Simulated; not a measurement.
## K_i (8-fold void) (+1) in a 54-atom cell of KF (Fm-3m)

Wanted: the geometry of K_i (8-fold void) at charge +1 in KF (Fm-3m), and the states that it brings. We take a cell of 54 host atoms with 1 K put in.

Method: plane-wave PAW DFT, PBEsol; relaxation and single points of a defect supercell at fixed charge in a uniform background.

### 1. Set-up

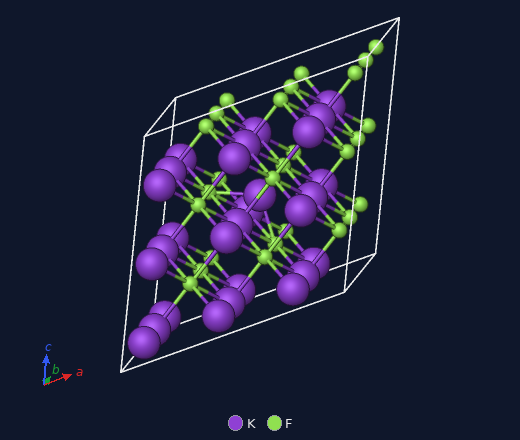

Start, viewed slightly off an axis; potassium purple, fluorine green. Bonds to atoms that aren't drawn are left out.

The cell holds 55 atoms: 28 K and 27 F. Its edges and angles: a = 11.262 Å, b = 11.262 Å, c = 11.262 Å, α = 60.0°, β = 60.0°, γ = 60.0°. It derives from KF (space group Fm-3m). Nearest the centre at fractional (0.750, 0.750, 0.083): K55 at 0.00 Å, F54 at 2.30 Å, K49 at 2.30 Å, F32 at 2.30 Å, F44 at 2.30 Å, K13 at 2.30 Å, K37 at 2.30 Å, K51 at 2.30 Å. The cell carries charge +1.

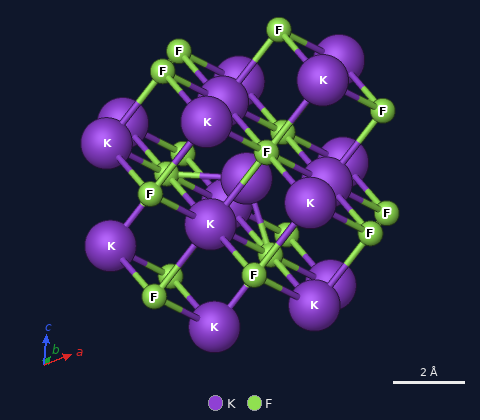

The atoms within 5 Å of the centre.

As a file:

```xyz
55
Lattice="0.0000 7.9632 7.9632 7.9632 0.0000 7.9632 7.9632 7.9632 0.0000" Properties=species:S:1:pos:R:3 pbc="T T T"
K     0.0000    0.0000    0.0000
F     2.6544    2.6544    2.6544
K     2.6544    2.6544    0.0000
F     5.3088    5.3088    2.6544
K     5.3088    5.3088    0.0000
F     7.9632    7.9632    2.6544
K     2.6544    0.0000    2.6544
F     5.3088    2.6544    5.3088
K     5.3088    2.6544    2.6544
F     7.9632    5.3088    5.3088
K     7.9632    5.3088    2.6544
F    10.6177    7.9632    5.3088
K     5.3088    0.0000    5.3088
F     7.9632    2.6544    7.9632
K     7.9632    2.6544    5.3088
F    10.6177    5.3088    7.9632
K    10.6177    5.3088    5.3088
F    13.2721    7.9632    7.9632
K     0.0000    2.6544    2.6544
F     2.6544    5.3088    5.3088
K     2.6544    5.3088    2.6544
F     5.3088    7.9632    5.3088
K     5.3088    7.9632    2.6544
F     7.9632   10.6177    5.3088
K     2.6544    2.6544    5.3088
F     5.3088    5.3088    7.9632
K     5.3088    5.3088    5.3088
F     7.9632    7.9632    7.9632
K     7.9632    7.9632    5.3088
F    10.6177   10.6177    7.9632
K     5.3088    2.6544    7.9632
F     7.9632    5.3088   10.6177
K     7.9632    5.3088    7.9632
F    10.6177    7.9632   10.6177
K    10.6177    7.9632    7.9632
F    13.2721   10.6177   10.6177
K     0.0000    5.3088    5.3088
F     2.6544    7.9632    7.9632
K     2.6544    7.9632    5.3088
F     5.3088   10.6177    7.9632
K     5.3088   10.6177    5.3088
F     7.9632   13.2721    7.9632
K     2.6544    5.3088    7.9632
F     5.3088    7.9632   10.6177
K     5.3088    7.9632    7.9632
F     7.9632   10.6177   10.6177
K     7.9632   10.6177    7.9632
F    10.6177   13.2721   10.6177
K     5.3088    5.3088   10.6177
F     7.9632    7.9632   13.2721
K     7.9632    7.9632   10.6177
F    10.6177   10.6177   13.2721
K    10.6177   10.6177   10.6177
F    13.2721   13.2721   13.2721
K     6.6360    6.6360   11.9449
```

Known beforehand: the electronic dielectric constant, 2.02, and the static one, 6.21, from a response run on this crystal (DFPT, PBEsol) at that run's own cell.

The cell's shortest repeat is 11.3 Å.

### 2. Relaxing the atoms, PBEsol

Random displacements of about 0.05 Å break the site symmetry at the start, so that the relaxation can reach a distorted minimum if there is one. Forces are taken at one point at (¼, ¼, ¼). The cell holds 1 electron fewer than the neutral one, with a uniform background that keeps it neutral on the whole.

File qp1.relax/input.yaml:

```yaml
crystal:
  lattice:
    - [0.0, 2.6544134, 2.6544134]
    - [2.6544134, 0.0, 2.6544134]
    - [2.6544134, 2.6544134, 0.0]
  atoms:
    - { symbol: K, position: [0.0, 0.0, 0.0] }
    - { symbol: F, position: [0.5, 0.5, 0.5] }
  supercell: [3, 3, 3]
  defects: [{ interstitial: { symbol: K, position: [0.75, 0.75, 0.083333] } }]
total_charge: 1
basis:
  ecutwfc: 420
  xc_grid: 2
hamiltonian:
  xc: pbesol
  pseudopotentials: { kind: paw, paw: { folder: soft_1 }, xc_functional: pbe }
kpoints:
  mp_grid: { grid: [1, 1, 1], shift: [0.25, 0.25, 0.25] }
scf:
  occupations: { method: fixed }
  max_iter: 60
output:
  forces: true
  charged_corrections: { epsilon: 2.02, static_epsilon: 6.21 }
relax:
  f_tol: 0.02
  max_steps: 80
  random_displacement: { amplitude: 0.05, seed: 7740 }
checkpoint:
  write: "../qp1.relax.run"
  compress: false
  write_wavefunctions: true
  write_every: 100000
```

Run with:

```
> dft run input.yaml --threads 4 --pin off --max-ram 7536MiB --backend cpu --events-out ev --progress --plain --runs-dir out
```

Numbers of over 12 decimals in the logs are rounded to 6 here.

The program printed:

```text
[... repeated set-up lines and file paths are left out, and long positions are rounded to six places ...]
Engine: dft, aarch64-unknown-linux-gnu
Pseudopotentials: kind: paw
Pseudopotential: K, paw, valence charge 9, recommended cutoff 420 eV (normal), soft_1/K.paw
Pseudopotential: F, paw, valence charge 7, recommended cutoff 420 eV (normal), soft_1/F.paw
Functional definition: PBEsol
  exchange = pbesol_x
  correlation = pbesol_c
Crystal: 55 atoms, lattice volume = 1009.949 Å³
Basis set: ecut = 420 eV, 19795 PW (Γ), exchange–correlation on 160×160×160 points (8 copies of the dense FFT grid, shifted against one another)
Bands: 275, of which v1, the nominal top of the filled ones, is band 220 counted from 1 (219 counted from 0)
Symmetry: 1 space group operations
k-points: 1
Non-local potential: K, projectors of the file, l = 0: 3, l = 1: 2, l = 2: 2
Non-local potential: F, projectors of the file, l = 0: 2, l = 1: 2, l = 2: 1
PAW form: soft (Blöchl's): semilocal exchange-correlation on the pseudo side does not see the compensation charge
PAW frozen core: K, regenerated for the run's functional, and the local potential with it (the file was generated under x = pbe(κ = 0.804, μ = 0.219515), c = pbe(β = 0.066725))
PAW frozen core: F, regenerated for the run's functional, and the local potential with it (the file was generated under x = pbe(κ = 0.804, μ = 0.219515), c = pbe(β = 0.066725))
PAW one-centre angular grid: K, 110 points (default); XC on 64 Gauss nodes
PAW one-centre angular grid: F, 110 points (default); XC on 64 Gauss nodes
Initial density: superposition of atomic densities (chi_scale 0.1, normalization cell, long waves kept (reshape's long-wave potential 0.36 eV rms))
Initial wavefunctions: pseudopotential atomic-orbital guess
Functional: x = pbesol(κ = 0.804, μ = 0.123457), c = pbesol(β = 0.046)
SCF iter   1: F=—  HF=-64232.605739 eV  |F-HF|=—  |Δ(HF+E_count)|=         —  Δρ=2.33e-1  dr2=5.90e2  ethr=3.10e-3  ⟨swp⟩=6.0  Hψ=1292  notcnv=0  defer=53
preconditioner: auto → Resta (q_TF=auto, 2.375 Å⁻¹)  ε∞=3.4  [insulator: Δε(μ)=0.064 eV  Ē_g=14.769 eV  n_scr=258 (ndim 8)  ℏωp=22.7 eV  f_vac=0.000  ε∞_Penn≈3.4]
SCF iter   2: F=—  HF=-64160.009336 eV  |F-HF|=—  |Δ(HF+E_count)|=    7.26e1  Δρ=1.28e-1  dr2=9.63e1  ethr=3.10e-3  ⟨swp⟩=6.0  Hψ=618  notcnv=0  defer=52
SCF iter   3: F=—  HF=-64135.064521 eV  |F-HF|=—  |Δ(HF+E_count)|=    2.49e1  Δρ=3.33e-2  dr2=1.09e1  ethr=3.10e-3  ⟨swp⟩=4.0  Hψ=581  notcnv=0  defer=50
SCF iter   4: F=—  HF=-64132.931660 eV  |F-HF|=—  |Δ(HF+E_count)|=    2.13e0  Δρ=1.30e-2  dr2=1.27e0  ethr=2.47e-3  ⟨swp⟩=6.0  Hψ=475  notcnv=0  defer=52
SCF iter   5: F=—  HF=-64132.987361 eV  |F-HF|=—  |Δ(HF+E_count)|=   5.57e-2  Δρ=7.82e-3  dr2=4.87e-1  ethr=2.90e-4  ⟨swp⟩=3.0  Hψ=556  notcnv=0  defer=53
SCF iter   6: F=—  HF=-64132.990949 eV  |F-HF|=—  |Δ(HF+E_count)|=   3.59e-3  Δρ=1.78e-3  dr2=2.93e-2  ethr=1.11e-4  ⟨swp⟩=4.0  Hψ=464  notcnv=0  defer=53
SCF iter   7: F=—  HF=-64133.022848 eV  |F-HF|=—  |Δ(HF+E_count)|=   3.19e-2  Δρ=4.01e-4  dr2=2.01e-3  ethr=6.65e-6  ⟨swp⟩=3.0  Hψ=394  notcnv=0  defer=53
SCF iter   8: F=—  HF=-64133.028720 eV  |F-HF|=—  |Δ(HF+E_count)|=   5.87e-3  Δρ=2.68e-4  dr2=5.38e-4  ethr=4.56e-7  ⟨swp⟩=2.0  Hψ=469  notcnv=0  defer=53
SCF iter   9: F=—  HF=-64133.028753 eV  |F-HF|=—  |Δ(HF+E_count)|=   3.33e-5  Δρ=1.01e-4  dr2=1.02e-4  ethr=1.22e-7  ⟨swp⟩=2.0  Hψ=415  notcnv=0  defer=53
SCF iter  10: F=-64133.028771 eV  HF=-64133.028771 eV  |F-HF|=7.22e-7  |Δ(HF+E_count)|=   1.77e-5  Δρ=2.13e-5  dr2=4.89e-6  ethr=2.27e-9  ⟨swp⟩=3.0  Hψ=921  notcnv=0
SCF 1 converged in 10 iterations: F = -64133.028771 eV  dr2 = 4.89e-6
  greatest PAW one-centre occupation: 0.988 electrons in one spin orbital (limit 2), on the K atom at site 54 (counted from 0), in its partial waves of l = 0
relax step   1: F+E_penalty+E_count = -64133.02877143 eV  Δ(F+E_penalty+E_count) = +0.000e0 eV  max|allowed force component| = 3.025e0 eV/Å  Δτ_max = 0.0000 Å  (10 SCF iters, dr2 threshold 1.00e-5 eV, accepted)
[... the SCF cycles and remarks between the steps are left out from here to the last step ...]
relax step   2: F+E_penalty+E_count = -64135.51063045 eV  Δ(F+E_penalty+E_count) = -2.482e0 eV  max|allowed force component| = 1.250e0 eV/Å  Δτ_max = 0.1950 Å  (6 SCF iters, dr2 threshold 1.00e-4 eV, accepted)
relax step   3: F+E_penalty+E_count = -64136.51841341 eV  Δ(F+E_penalty+E_count) = -1.008e0 eV  max|allowed force component| = 3.528e-1 eV/Å  Δτ_max = 0.2000 Å  (6 SCF iters, dr2 threshold 9.77e-5 eV, accepted)
relax step   4: F+E_penalty+E_count = -64136.64123055 eV  Δ(F+E_penalty+E_count) = -1.228e-1 eV  max|allowed force component| = 8.868e-3 eV/Å  Δτ_max = 0.1121 Å  (6 SCF iters, dr2 threshold 9.91e-6 eV, accepted)
iter 1 solved again at ethr=7.27e-10 eV; its pass at ethr=3.10e-3 eV (dr2=3.20e-6 eV) is discarded
SCF iter   1: F=—  HF=-64136.641235 eV  |F-HF|=—  |Δ(HF+E_count)|=         —  Δρ=1.95e-5  dr2=3.20e-6  ethr=7.27e-10  ⟨swp⟩=1.0  Hψ=671  notcnv=0  defer=53
SCF iter   2: F=—  HF=-64136.641230 eV  |F-HF|=—  |Δ(HF+E_count)|=   4.23e-6  Δρ=9.66e-6  dr2=1.12e-6  ethr=7.27e-10  ⟨swp⟩=2.0  Hψ=447  notcnv=0  defer=53
SCF iter   3: F=—  HF=-64136.641231 eV  |F-HF|=—  |Δ(HF+E_count)|=   9.49e-7  Δρ=5.48e-6  dr2=3.75e-7  ethr=2.54e-10  ⟨swp⟩=2.0  Hψ=419  notcnv=0  defer=53
SCF iter   4: F=-64136.641232 eV  HF=-64136.641232 eV  |F-HF|=9.42e-9  |Δ(HF+E_count)|=   4.54e-7  Δρ=9.17e-7  dr2=9.46e-9  ethr=2.27e-11  ⟨swp⟩=2.0  Hψ=860  notcnv=0
SCF 5 converged in 4 iterations: F = -64136.641232 eV  dr2 = 9.46e-9
relax step   5: F+E_penalty+E_count = -64136.64123189 eV  Δ(F+E_penalty+E_count) = -1.342e-6 eV  max|allowed force component| = 8.809e-3 eV/Å  Δτ_max = 0.0000 Å  (4 SCF iters, accepted)
NSCF: frozen V_eff on 1 k-points
the band table was solved once a step of the walk had ended and its energy, with any forces and stress, was formed, with the checks that follow a solve (1185 applications of the Hamiltonian). They found nothing against the state; [...]
SCF converged after 4 iterations
Free energy (F): -64136.641232 eV
Harris-Foulkes:  -64136.641232 eV  (|F-HF|=9.42e-9)
Internal energy: -64136.641232 eV  (E = F + TS)
E sigma→0 (E₀):  -64136.641232 eV
Fermi energy:    1.765017 eV
--- Per-component energies (eV) ---
  E_band       = -3321.516557
  E_kinetic    = 12494.790850
  E_local      = -30149.211614  (includes V_loc(G=0)·N_el)
  E_nonlocal   = 2738.110710
  E_hartree    = 10831.023154
  E_xc         = -5822.576980
  E_vxc        = -7279.162854  (∫ρ·V_xc dr)
  E_paw        = -26678.405632  (= ΣΔE_a)
  E_vpaw       = -2788.110105  (= ΣTr[D̂ρ^β])
  E_aug_tail   = 0.018701  (compensation charges beyond the density's cutoff)
  E_ewald      = -27554.557162
  E_core_change = 4.166740  (= ΣΔE_core)
  E_smearing   = -0.000000  (= −TS)
  E_closure    = 0.000000  (closes the sum)
  E_deformation_potential = 13.448881  (in the stress; not in F)
  Σ components = -64136.641232   (vs F -64136.641232, Δ=0.00e0)
--- Forces (eV/Å), atoms counted from 1 ---
  atom   1  K     -0.00127103    -0.00146789     0.00183119
  atom   2  F     -0.00108472     0.00103472    -0.00160606
  [... 10 atoms left out ...]
  atom  13  K     -0.00219685     0.00253074     0.00295356
  [... 18 atoms left out ...]
  atom  32  F     -0.00090474     0.00252366     0.00390704
  [... 4 atoms left out ...]
  atom  37  K      0.00130176     0.00064971     0.00287401
  [... 6 atoms left out ...]
  atom  44  F      0.00297611    -0.00127625     0.00150439
  [... 3 atoms left out ...]
  atom  48  F     -0.00241670    -0.00102251     0.00057479
  atom  49  K     -0.00250121    -0.00042544    -0.00006605
  atom  50  F     -0.00155315    -0.00563172    -0.00357693
  atom  51  K      0.00227608     0.00371948    -0.00145959
  [... 2 atoms left out ...]
  atom  54  F      0.00294299     0.00303840    -0.00159902
  atom  55  K     -0.00880925     0.00031946    -0.00528668
  max |Σ_I F_I| component: 1.21e-5 eV/Å
--- Charged-cell corrections in eV (Makov–Payne, q = +1.000 e, ε = 6.210) ---
  F (periodic)     = -64136.641232  (uncorrected; the corrections below are reported, never added to it)
  E_corr1          = +0.333762  (monopole, q²α_M/2εL)
  F Makov-Payne    = -64136.307470  (F + E_corr1; no measured alignment; for a localised charge, not one spread in a band: unchecked)
  no potential alignment in this run, which stands beside a crystal: run the host's input off dft write-host-input, and read the two finished runs by dft place-levels (neither reads a slab, a wire or a sheet, whose cell leaves a vacuum)
--- Band table (eV) ---
  k-point 0: bands = ["-25.0814", "-24.7002", "-24.6910", "-24.6885", [... 267 left out ...] "12.3252", "12.3810", "12.5393", "12.5399"]
--- Relaxed structure (5 steps of the walk, 5 accepted, 0 SCFs on fresh bases) ---
  F+E_penalty+E_count = -64136.64123189 eV   max|allowed force component| = 8.809e-3 eV/Å
  atoms:
    - { symbol: K, position: [0.002144, 0.001773, -0.000900] }
    - { symbol: F, position: [0.167256, 0.167259, 0.165530] }
    [... 10 atoms left out ...]
    - { symbol: K, position: [0.052374, 0.648512, -0.017673] }
    [... 18 atoms left out ...]
    - { symbol: F, position: [0.492654, 0.835186, 0.168794] }
    [... 4 atoms left out ...]
    - { symbol: K, position: [0.648609, 0.052896, -0.018233] }
    [... 6 atoms left out ...]
    - { symbol: F, position: [0.835240, 0.493273, 0.168467] }
    [... 3 atoms left out ...]
    - { symbol: F, position: [0.834846, 0.496482, 0.830135] }
    - { symbol: K, position: [0.649094, 0.648760, -0.017317] }
    - { symbol: F, position: [0.836034, 0.835294, 0.169047] }
    - { symbol: K, position: [0.648845, 0.648509, 0.385702] }
    [... 2 atoms left out ...]
    - { symbol: F, position: [0.835304, 0.835430, 0.826035] }
    - { symbol: K, position: [0.749741, 0.750569, 0.083148] }
```

The job ended after 63 s (4 threads of Arm Neoverse V1, shared host; peak memory 1.8 GiB).

Step by step:

```csv
step,energy less that of the first step (eV),largest force component (eV/Å)
1,0.0000,3.0249
2,-2.4819,1.2503
3,-3.4896,0.3528
4,-3.6125,0.0089
5,-3.6125,0.0088
```

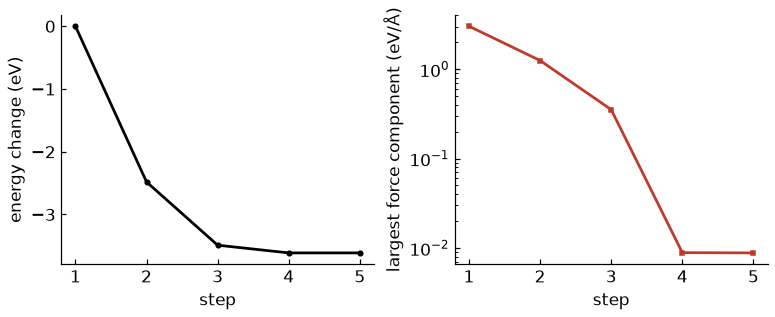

Energy and largest force along the relaxation.

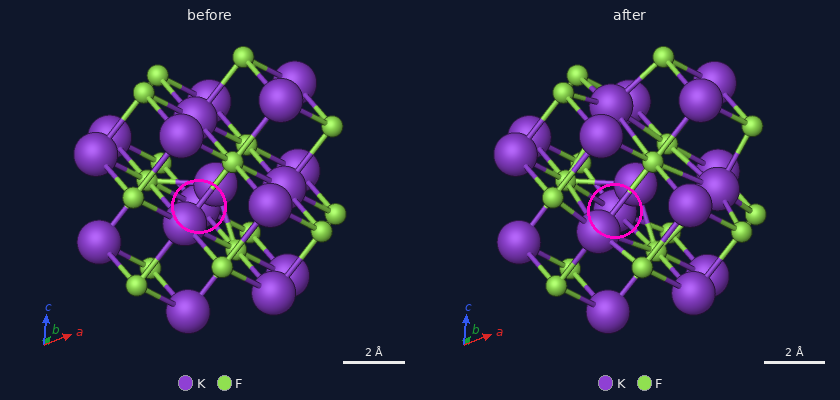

Before and after: the atoms that start within 5 Å of the centre. K37, which moves most, is ringed if it is among them.

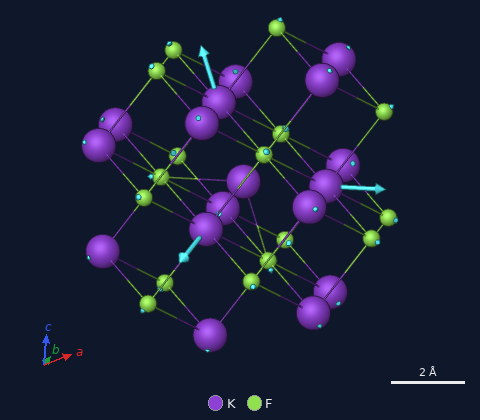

Displacements in the relaxation from the typed sites near the centre, exaggerated, the mean shift taken out; the longest in the cell stands for 0.49 Å.

The atoms that moved most (Å, from the sites as typed, ahead of the random displacement, the mean shift of all atoms taken out):

```csv
atom,dx,dy,dz,length
K37,0.281,-0.285,0.282,0.490
K51,0.278,0.279,-0.282,0.484
K13,-0.280,0.280,0.277,0.483
K49,-0.275,-0.274,-0.278,0.478
F50,0.040,0.044,0.042,0.073
F32,0.037,-0.038,-0.039,0.066
F54,-0.036,-0.039,0.037,0.065
F44,-0.034,0.033,-0.034,0.058
```

The largest force component ends at 0.0088 eV/Å, within the tolerance of 0.02 eV/Å. The energy fell by 3.61 eV, counted from the randomly displaced start.

Neighbours of K55 at the end:

```csv
atom,distance (Å)
F50,2.362
F32,2.364
F54,2.364
F44,2.366
K37,2.780
K51,2.782
K13,2.783
K49,2.785
```

[end of part 1 of 2]

[Logs are printed without paths, hosts, clocks, repeated set-up lines and the standing remarks that a program may print on its own settings, such as how far it seeks lower states.]

[Hosts, paths, dates, database ids (printed as entryN), source tags and the programs' standing remarks are cut or masked in the printed files.]

[A defect's name tells the site on which it was built; relaxed atoms can leave that site.]

[For some hosts the program warned that the k-mesh of the response run may be too coarse for force constants and the static dielectric constant; such warnings are not shown here.]
